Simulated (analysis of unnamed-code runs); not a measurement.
# Charge states of H_i in Li₂O

An H interstitial, placed behind an O atom, on its antibonding side (H_i) in Li₂O (Fm3̄m), in a supercell of 81 atoms, by PBEsol in GPAW. Formation energies are given with chemical potentials of the pure elements. Each straight piece belongs to one charge state, whose charge is the slope; dots mark the transition levels.

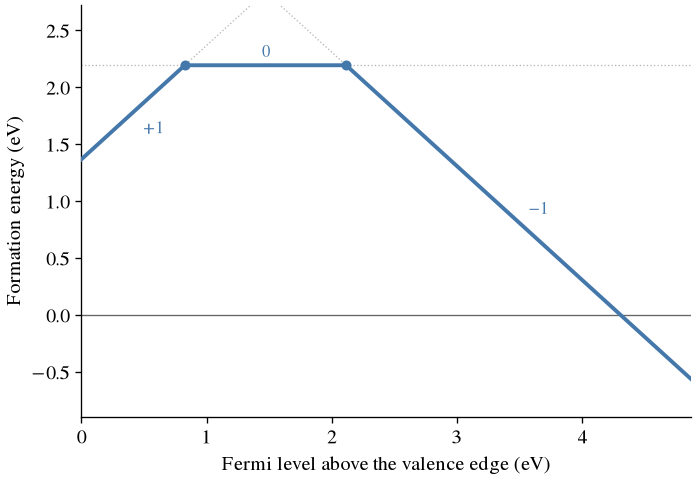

## Questions

1. Which charge state is the lowest with the Fermi level 2.9 eV above the valence edge, and what does the defect cost there?
2. Where is the level ε(0/−1)?

## Answers

1. −1, at 1.41 eV.
2. 2.12 eV above the valence edge, which is 2.76 eV below the conduction edge.

Where a line runs below zero the crystal would take up the defect until the Fermi level has moved. Charge states from +1 to −1 were run. Only this site was run; in some charge states another one may be lower. Charged states carry corrections for the periodic images and the potential's zero, of up to 0.27 eV. PBEsol gives a gap of 4.87 eV, probably less than the measured one, and it can misplace deep levels by an eV or more. H is taken from the pure element. If one of its compounds is more stable under these conditions, the defect costs more, by the same amount in every charge state.

Unless a measurement is named, the values are calculated.

Measured cost of this study's runs, whether or not they are used above (Li54HO27, 82 atoms), all on 8 MPI ranks of Arm Neoverse V2, shared host:

| program | run | level | charge | cutoff | wall time |
| --- | --- | --- | --- | --- | --- |
| Quantum ESPRESSO's pw.x and pp.x | relaxation of atoms and post-processing | PBEsol | -1 | 544.2 eV | 15 min |
| Quantum ESPRESSO's pw.x and pp.x | relaxation of atoms and post-processing | PBEsol | +1 | 544.2 eV | 4.8 min |
| Quantum ESPRESSO's pw.x and pp.x | relaxation of atoms and post-processing | PBEsol, spin-polarised | 0 | 544.2 eV | 7.1 min |
